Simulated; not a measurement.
# Band-structure calculation of LaBe13

LaBe13 (28 atoms in the cell), computed with DFT PBEsol, scalar-relativistic, plane waves, PAW, no spin polarisation.

The structure derives from a Materials Project entry. Figures and captions count atoms from 1; the log counts them from 0 in places.

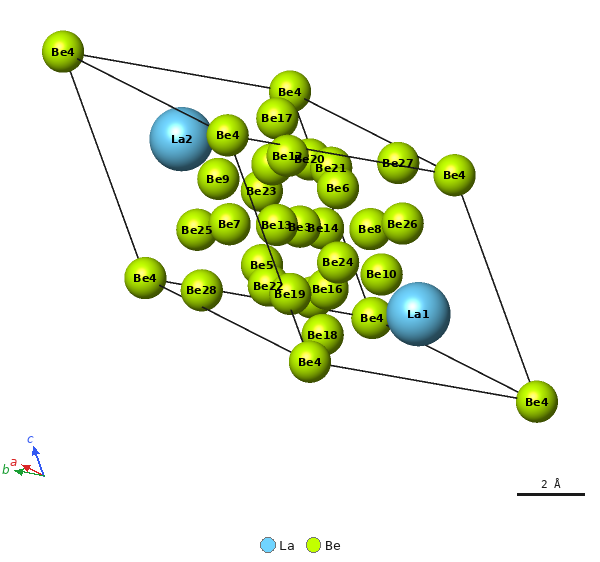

*The input geometry (spheres-only view of the cell of the calculation, seen at an oblique angle; atoms are numbered from 1 in the order of the input). An atom can appear more than once, as a periodic image.*

Input file:
```yaml
crystal:
  lattice:
    - [0.0, 5.169333972, 5.169333972]
    - [5.169333972, 0.0, 5.169333972]
    - [5.169333972, 5.169333972, 0.0]
  atoms:
    - { symbol: La, position: [0.25, 0.25, 0.25] }
    - { symbol: La, position: [0.75, 0.75, 0.75] }
    - { symbol: Be, position: [0.5, 0.5, 0.5] }
    - { symbol: Be, position: [0.0, 0.0, 0.0] }
    - { symbol: Be, position: [0.787357677, 0.5631383732, 0.212642323] }
    - { symbol: Be, position: [0.212642323, 0.4368616268, 0.787357677] }
    - { symbol: Be, position: [0.5631383732, 0.787357677, 0.4368616268] }
    - { symbol: Be, position: [0.4368616268, 0.212642323, 0.5631383732] }
    - { symbol: Be, position: [0.287357677, 0.9368616268, 0.712642323] }
    - { symbol: Be, position: [0.712642323, 0.0631383732, 0.287357677] }
    - { symbol: Be, position: [0.9368616268, 0.287357677, 0.0631383732] }
    - { symbol: Be, position: [0.0631383732, 0.712642323, 0.9368616268] }
    - { symbol: Be, position: [0.212642323, 0.787357677, 0.5631383732] }
    - { symbol: Be, position: [0.787357677, 0.212642323, 0.4368616268] }
    - { symbol: Be, position: [0.4368616268, 0.5631383732, 0.787357677] }
    - { symbol: Be, position: [0.5631383732, 0.4368616268, 0.212642323] }
    - { symbol: Be, position: [0.712642323, 0.287357677, 0.9368616268] }
    - { symbol: Be, position: [0.287357677, 0.712642323, 0.0631383732] }
    - { symbol: Be, position: [0.0631383732, 0.9368616268, 0.287357677] }
    - { symbol: Be, position: [0.9368616268, 0.0631383732, 0.712642323] }
    - { symbol: Be, position: [0.5631383732, 0.212642323, 0.787357677] }
    - { symbol: Be, position: [0.4368616268, 0.787357677, 0.212642323] }
    - { symbol: Be, position: [0.787357677, 0.4368616268, 0.5631383732] }
    - { symbol: Be, position: [0.212642323, 0.5631383732, 0.4368616268] }
    - { symbol: Be, position: [0.9368616268, 0.712642323, 0.287357677] }
    - { symbol: Be, position: [0.0631383732, 0.287357677, 0.712642323] }
    - { symbol: Be, position: [0.287357677, 0.0631383732, 0.9368616268] }
    - { symbol: Be, position: [0.712642323, 0.9368616268, 0.0631383732] }
basis:
  ecutwfc: 420
kpoints:
  mp_grid: { grid: [6, 6, 6] }
  band_path:
    path:
      - [[0.0, 0.0, 0.0], [0.5, 0.0, 0.5], [0.625, 0.25, 0.625]]
      - [[0.375, 0.375, 0.75], [0.0, 0.0, 0.0], [0.5, 0.5, 0.5], [0.5, 0.25, 0.75], [0.5, 0.0, 0.5]]
    npoints: 10
hamiltonian:
  xc: pbesol
scf:
  occupations: { method: gaussian, width: 0.1 }
  n_extra_bands: 70
output:
  forces: true
  stress: true
  eigenvalues: true
  populations: true
  dos: { projected: true, de: 0.02, nscf_kmesh: { grid: [9, 9, 9] } }
  bader: false
```

Run as:
```bash
dft run input.yaml --threads 8 --pin off --max-ram 22528MiB --backend cpu --events-out ev --progress --plain --runs-dir out
```

Log:
```
La: projections on atomic orbitals take those of the free atom [Kr 4d10] 4f0 5s2 5p6 5d1 6s2, of charge +0.00 (hamiltonian.pseudopotentials.projection_atoms); the dataset's partial waves leave at most 1.9e-5 of an orbital's norm unspanned inside its sphere
scf.n_extra_bands = 70 over 37 filled bands (N_el = 74.0): the run solves 107 bands
Engine: dft, x86_64-unknown-linux-gnu
Pseudopotentials: kind: paw
Pseudopotential: La, paw, valence charge 11, recommended cutoff 420 eV (normal), La.paw
Pseudopotential: Be, paw, valence charge 2, recommended cutoff 420 eV (normal), Be.paw
Functional definition: PBEsol
  exchange = pbesol_x
  correlation = pbesol_c
Crystal: 28 atoms, lattice volume = 276.270 Å³
Basis set: ecut = 420 eV, 5329 PW (Γ), exchange–correlation on 100×100×100 points (8 copies of the dense FFT grid, shifted against one another)
Bands: 107, of which v1, the nominal top of the filled ones, is band 37 counted from 1 (36 counted from 0)
Symmetry: 48 space group operations
Space group: Fm-3c (ITA 226), of the structure as read, at distance tolerance 6.5e-5 Å
k-points: 16 of 216
Non-local potential: La, projectors of the file, l = 0: 3, l = 1: 2, l = 2: 2, l = 3: 3
Non-local potential: Be, projectors of the file, l = 0: 2, l = 1: 2, l = 2: 1
PAW form: soft (Blöchl's): semilocal exchange-correlation on the pseudo side does not see the compensation charge
PAW frozen core: La, regenerated for the run's functional, and the local potential with it (the file was generated under x = pbe(κ = 0.804, μ = 0.2195149727645171), c = pbe(β = 0.06672455060314922))
PAW frozen core: Be, regenerated for the run's functional, and the local potential with it (the file was generated under x = pbe(κ = 0.804, μ = 0.2195149727645171), c = pbe(β = 0.06672455060314922))
PAW one-centre angular grid: La, 590 points (default); XC on 64 Gauss nodes
PAW one-centre angular grid: Be, 110 points (default); XC on 64 Gauss nodes
Initial density: superposition of atomic densities (neutral atoms: chi_scale 0, normalization atom), corrected by the library's trained network
Initial wavefunctions: pseudopotential atomic-orbital guess
Functional: x = pbesol(κ = 0.804, μ = 0.12345679012345678), c = pbesol(β = 0.046)
SCF iter   1: F=—  HF=-14675.429529 eV  |F-HF|=—  |Δ(HF+E_count)|=         —  Δρ=2.82e-3  dr2=4.53e-2  ethr=1.77e-3  ⟨swp⟩=7.3  Hψ=10050  notcnv=0  defer=474
preconditioner: auto → Kerker (q_TF=auto, 2.190 Å⁻¹)  [metal: Δε(μ)=0.076 eV  Ē_g=12.205 eV  σ=0.100 eV  W_gap=0.40  n_scr=58 (ndim 8)  ℏωp=18.7 eV  f_vac=0.000  D(μ)=5.17/eV (n_scr^D=26)]
SCF iter   2: F=—  HF=-14675.420259 eV  |F-HF|=—  |Δ(HF+E_count)|=   9.27e-3  Δρ=1.59e-3  dr2=1.39e-2  ethr=6.12e-5  ⟨swp⟩=1.0  Hψ=1984  notcnv=0  defer=574
SCF iter   3: F=—  HF=-14675.415625 eV  |F-HF|=—  |Δ(HF+E_count)|=   4.63e-3  Δρ=1.59e-4  dr2=1.16e-4  ethr=1.88e-5  ⟨swp⟩=2.0  Hψ=1199  notcnv=0  defer=574
SCF iter   4: F=—  HF=-14675.415590 eV  |F-HF|=—  |Δ(HF+E_count)|=   3.46e-5  Δρ=3.63e-5  dr2=6.17e-6  ethr=1.56e-7  ⟨swp⟩=2.0  Hψ=1281  notcnv=0  defer=574
SCF iter   5: F=—  HF=-14675.415477 eV  |F-HF|=—  |Δ(HF+E_count)|=   1.13e-4  Δρ=5.14e-6  dr2=7.39e-8  ethr=1.35e-10  ⟨swp⟩=11.8  Hψ=10927  notcnv=0
SCF iter   6: F=-14675.415477 eV  HF=-14675.415477 eV  |F-HF|=5.00e-10  |Δ(HF+E_count)|=   1.31e-8  Δρ=8.05e-7  dr2=1.82e-9  ethr=9.99e-11  ⟨swp⟩=2.0  Hψ=3147  notcnv=0
SCF 1 converged in 6 iterations: F = -14675.415477 eV  dr2 = 1.82e-9
  greatest PAW one-centre occupation: 0.972 electrons in one spin orbital (limit 2), on the La atom at site 1 (counted from 0), in its partial waves of l = 0
NSCF: frozen V_eff on 62 k-points
NSCF: frozen V_eff on 35 k-points
SCF converged after 6 iterations
Free energy (F): -14675.415477 eV
Harris-Foulkes:  -14675.415477 eV  (|F-HF|=5.00e-10)
Internal energy: -14675.389097 eV  (E = F + TS)
E sigma→0 (E₀):  -14675.402287 eV
Entropy (-TS):   -0.026380 eV (-0.942 meV/atom)
Fermi energy:    8.275591 eV
--- Per-component energies (eV) ---
  E_band       = 76.881436
  E_kinetic    = 924.048858
  E_local      = -659.376101  (includes V_loc(G=0)·N_el)
  E_nonlocal   = 309.616121
  E_hartree    = 251.556672
  E_xc         = -787.616232
  E_vxc        = -836.158124  (∫ρ·V_xc dr)
  E_paw        = -12144.621437  (= ΣΔE_a)
  E_vpaw       = -164.362804  (= ΣTr[D̂ρ^β])
  E_aug_tail   = -0.000018  (compensation charges beyond the density's cutoff)
  E_ewald      = -2569.583793
  E_core_change = 0.586833  (= ΣΔE_core)
  E_smearing   = -0.026380  (= −TS)
  E_closure    = -0.000000  (closes the sum)
  Σ components = -14675.415477   (vs F -14675.415477, Δ=0.00e0)
--- Forces (eV/Å), atoms counted from 1 ---
  atom   1  La     0.00000000     0.00000000    -0.00000000
  atom   2  La     0.00000000     0.00000000     0.00000000
  atom   3  Be     0.00000000    -0.00000000     0.00000000
  atom   4  Be     0.00000000     0.00000000     0.00000000
  atom   5  Be     0.00006459    -0.00000000     0.00006068
  atom   6  Be    -0.00006459     0.00000000    -0.00006068
  atom   7  Be    -0.00006459     0.00000000     0.00006068
  atom   8  Be     0.00006459    -0.00000000    -0.00006068
  atom   9  Be    -0.00006068     0.00000000    -0.00006459
  atom  10  Be     0.00006068    -0.00000000     0.00006459
  atom  11  Be     0.00006068    -0.00000000    -0.00006459
  atom  12  Be    -0.00006068     0.00000000     0.00006459
  atom  13  Be     0.00006068     0.00006459    -0.00000000
  atom  14  Be    -0.00006068    -0.00006459     0.00000000
  atom  15  Be     0.00006068    -0.00006459     0.00000000
  atom  16  Be    -0.00006068     0.00006459     0.00000000
  atom  17  Be    -0.00006459    -0.00006068     0.00000000
  atom  18  Be     0.00006459     0.00006068     0.00000000
  atom  19  Be    -0.00006459     0.00006068    -0.00000000
  atom  20  Be     0.00006459    -0.00006068    -0.00000000
  atom  21  Be     0.00000000     0.00006068     0.00006459
  atom  22  Be    -0.00000000    -0.00006068    -0.00006459
  atom  23  Be     0.00000000     0.00006068    -0.00006459
  atom  24  Be    -0.00000000    -0.00006068     0.00006459
  atom  25  Be     0.00000000    -0.00006459    -0.00006068
  atom  26  Be     0.00000000     0.00006459     0.00006068
  atom  27  Be    -0.00000000    -0.00006459     0.00006068
  atom  28  Be     0.00000000     0.00006459    -0.00006068
  max |Σ_I F_I| component: 3.08e-17 eV/Å
--- Stress (GPa, compression-positive) ---
       -0.002317      -0.000000       0.000000
        0.000000      -0.002317       0.000000
        0.000000       0.000000      -0.002317
  P = ⅓ Tr σ = -0.0023 GPa (-0.023 kbar)
--- Band table (eV; the first three rows and the last of 16) ---
  k-point 0: bands = ["-23.2428", "-23.2383", "-7.2750", "-7.2750", "-7.2750", "-7.2004", "-7.2004", "-7.2004", "-1.4220", "0.3752", "0.9761", "0.9761", "0.9761", "2.4108", "2.4108", "3.0394", "3.0394", "3.0394", "3.7814", "3.7814", "3.7814", "3.8054", "5.1396", "5.8913", "5.8913", "5.8913", "5.8995", "5.8995", "6.5927", "6.5927", "6.5927", "7.3832", "7.3832", "7.3832", "8.3367", "8.3367", "8.3367", "9.2487", "9.2487", "9.2487", "9.5839", "9.5839", "9.5839", "9.7307", "9.7307", "9.9068", "10.4028", "10.4028", "10.4028", "10.6109", "11.0715", "11.1940", "11.1940", "11.3412", "11.3412", "11.3412", "11.5355", "11.5355", "11.5355", "12.1073", "12.1073", "12.1073", "12.1167", "12.1167", "12.1167", "12.4346", "13.0768", "13.0768", "13.0768", "14.0420", "14.0420", "14.0420", "14.0964", "15.5485", "15.5485", "15.5485", "16.3046", "16.3046", "16.9706", "16.9706", "16.9706", "17.5794", "17.5794", "17.5794", "17.7773", "17.7773", "17.9521", "17.9521", "17.9521", "17.9646", "17.9646", "18.4608", "18.7575", "18.8429", "18.8429", "18.8429", "18.9286", "18.9286", "18.9286", "19.6093", "19.6093", "19.6093", "20.1019", "20.1019", "20.1019", "20.9826", "20.9826"]
  k-point 1: bands = ["-23.2425", "-23.2386", "-7.2714", "-7.2704", "-7.2704", "-7.2071", "-7.2058", "-7.2058", "-1.3255", "0.0859", "1.0371", "1.0371", "1.3252", "2.1440", "2.1440", "2.5895", "3.4276", "3.4276", "3.5053", "3.8282", "3.8282", "4.3114", "5.4731", "5.4731", "5.6236", "5.9532", "5.9532", "5.9797", "6.5458", "6.5458", "6.5943", "6.9304", "7.3066", "7.3066", "7.8925", "8.2026", "8.2026", "8.6999", "8.8727", "8.8727", "9.5978", "9.5978", "9.9404", "10.1872", "10.3760", "10.3760", "10.5244", "10.5992", "10.5992", "10.9533", "11.1331", "11.3017", "11.3017", "11.3178", "11.5468", "11.5468", "11.5930", "11.5930", "11.6165", "12.0996", "12.1570", "12.1570", "12.1820", "12.1841", "12.1841", "12.4955", "13.2336", "13.2336", "13.2397", "14.2076", "14.2076", "14.2384", "14.4398", "14.9350", "15.1183", "15.1183", "15.7124", "16.2815", "16.2815", "16.6401", "16.6401", "17.1021", "17.1021", "17.4886", "17.4886", "17.5133", "17.5869", "17.7838", "17.7838", "17.8676", "18.1636", "18.1636", "18.6812", "18.6812", "19.0760", "19.0760", "19.1269", "19.2913", "19.3377", "19.4943", "19.4943", "20.0224", "20.0355", "20.0355", "20.3819", "20.5589", "20.7901"]
  k-point 2: bands = ["-23.2416", "-23.2394", "-7.2607", "-7.2575", "-7.2575", "-7.2240", "-7.2202", "-7.2202", "-1.0611", "-0.3101", "1.2091", "1.2091", "1.6858", "1.7816", "1.7816", "2.0835", "3.5055", "3.9817", "3.9817", "4.1186", "4.1186", "4.8546", "4.8710", "4.8710", "5.6001", "5.8830", "5.8830", "6.2243", "6.2386", "6.2386", "6.5836", "6.8044", "6.9458", "6.9458", "7.4631", "7.9674", "8.1325", "8.1325", "8.4815", "8.4815", "10.1966", "10.2534", "10.2534", "10.3411", "10.7747", "10.7747", "10.8637", "10.9972", "10.9972", "11.1737", "11.2165", "11.2950", "11.2950", "11.3277", "11.7045", "11.7045", "11.8465", "12.0396", "12.1088", "12.1088", "12.2578", "12.2578", "12.3847", "12.5196", "12.5196", "12.5233", "13.5805", "13.5805", "13.6214", "14.1694", "14.2843", "14.3979", "14.3979", "14.7327", "14.7327", "15.1492", "15.1659", "15.1659", "15.5352", "15.9506", "15.9506", "16.1540", "16.7478", "16.7478", "16.9786", "17.3159", "17.3159", "17.5811", "17.7218", "17.7218", "18.1879", "18.1879", "18.2858", "18.2858", "18.4455", "18.8283", "19.1105", "19.1105", "19.4128", "19.4128", "19.6441", "20.0844", "20.0844", "20.5338", "20.6908", "20.8295", "20.8295"]
  k-point 15: bands = ["-23.2409", "-23.2401", "-7.2971", "-7.2903", "-7.2638", "-7.2168", "-7.1910", "-7.1874", "-0.5916", "-0.4558", "0.4313", "0.7928", "1.3471", "2.0500", "2.9220", "3.0856", "3.3122", "3.6333", "3.8112", "3.8319", "4.7045", "4.8489", "4.8973", "5.1362", "5.1820", "5.1867", "5.7041", "5.8546", "5.9494", "6.1361", "6.4303", "6.6090", "6.7164", "7.1059", "7.2314", "7.4155", "8.3454", "8.4499", "9.0971", "9.3323", "9.7616", "9.9133", "10.3843", "10.4455", "10.5729", "10.8226", "10.8497", "11.1097", "11.1939", "11.2159", "11.2786", "11.2913", "11.4049", "11.4168", "11.6726", "11.6738", "11.7851", "12.1239", "12.1253", "12.3454", "12.4374", "12.6613", "13.0245", "13.1829", "13.4510", "13.5622", "13.6804", "13.7120", "13.9103", "14.0046", "14.0667", "14.3980", "14.4355", "14.6670", "14.8600", "15.0119", "15.1887", "15.3017", "15.3846", "15.8661", "15.9036", "16.3272", "16.4058", "16.6425", "16.6699", "16.6883", "16.6931", "16.8382", "17.0475", "17.3222", "17.6023", "17.7984", "17.9872", "18.1896", "18.2455", "18.3946", "18.6017", "18.6097", "18.7173", "19.1686", "19.7250", "19.8631", "19.9121", "20.0014", "20.2291", "20.2369", "20.2821"]
--- Löwdin populations: 28 sites ---
  site symbol       q [e]
     0     La     13.0487
     1     La     13.0487
     2     Be      1.3296
     3     Be      1.3296
     4     Be      1.1649
     5     Be      1.1649
     6     Be      1.1649
     7     Be      1.1649
     8     Be      1.1649
     9     Be      1.1649
    10     Be      1.1649
    11     Be      1.1649
    12     Be      1.1649
    13     Be      1.1649
    14     Be      1.1649
    15     Be      1.1649
    16     Be      1.1649
    17     Be      1.1649
    18     Be      1.1649
    19     Be      1.1649
    20     Be      1.1649
    21     Be      1.1649
    22     Be      1.1649
    23     Be      1.1649
    24     Be      1.1649
    25     Be      1.1649
    26     Be      1.1649
    27     Be      1.1649
  spilling = 0.233595 (of n_electrons = 74.000000)
```

File populations.tsv:
```
# site	symbol	l	j	q
# orbitals = lowdin
# n_electrons = 74.000000
# spilling = 0.233595
# projection_atom_La: [Kr 4d10] 4f0 5s2 5p6 5d1 6s2
0	La	0_5S	-	1.974286
0	La	0_6S	-	1.059883
0	La	1_5P	-	5.981865
0	La	2_5D	-	3.820276
0	La	3_4F	-	0.212388
1	La	0_5S	-	1.974286
1	La	0_6S	-	1.059883
1	La	1_5P	-	5.981865
1	La	2_5D	-	3.820276
1	La	3_4F	-	0.212388
2	Be	0_2S	-	1.329616
3	Be	0_2S	-	1.329616
4	Be	0_2S	-	1.164890
5	Be	0_2S	-	1.164890
6	Be	0_2S	-	1.164890
7	Be	0_2S	-	1.164890
8	Be	0_2S	-	1.164890
9	Be	0_2S	-	1.164890
10	Be	0_2S	-	1.164890
11	Be	0_2S	-	1.164890
12	Be	0_2S	-	1.164890
13	Be	0_2S	-	1.164890
14	Be	0_2S	-	1.164890
15	Be	0_2S	-	1.164890
16	Be	0_2S	-	1.164890
17	Be	0_2S	-	1.164890
18	Be	0_2S	-	1.164890
19	Be	0_2S	-	1.164890
20	Be	0_2S	-	1.164890
21	Be	0_2S	-	1.164890
22	Be	0_2S	-	1.164890
23	Be	0_2S	-	1.164890
24	Be	0_2S	-	1.164890
25	Be	0_2S	-	1.164890
26	Be	0_2S	-	1.164890
27	Be	0_2S	-	1.164890
```

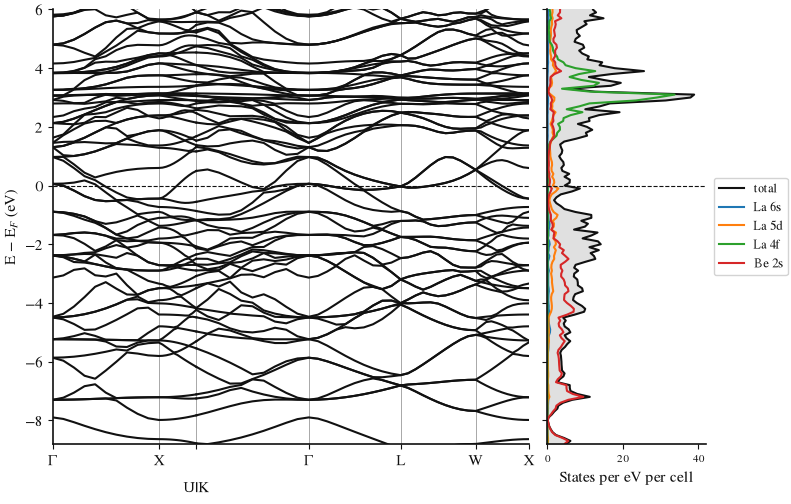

*Band structure along Γ–X–U|K–Γ–L–W–X and density of states (projected on Löwdin-orthogonalised atomic shells), with energies from the Fermi level.*

Bands cross the Fermi level: a metal at this level of theory.

Summary:

| quantity | value |
| --- | --- |
| outcome | converged |
| space group (tolerance 0.01 Å) | Fm-3c (226) |
| electrons treated | 74 |
| free energy | −14675.4155 eV |
| Fermi energy | 8.276 eV |
| gap on the k-point mesh | none (metallic) |
| pressure | 0.00 GPa |
| largest force (length of the vector) | under 0.001 eV/Å |
| hardware | 8 threads of AMD EPYC (Zen 5), 32 GiB of memory available, shared host |
| wall time | 7.3 s (CPU time 50 s) |
| peak memory | 2.2 GiB |
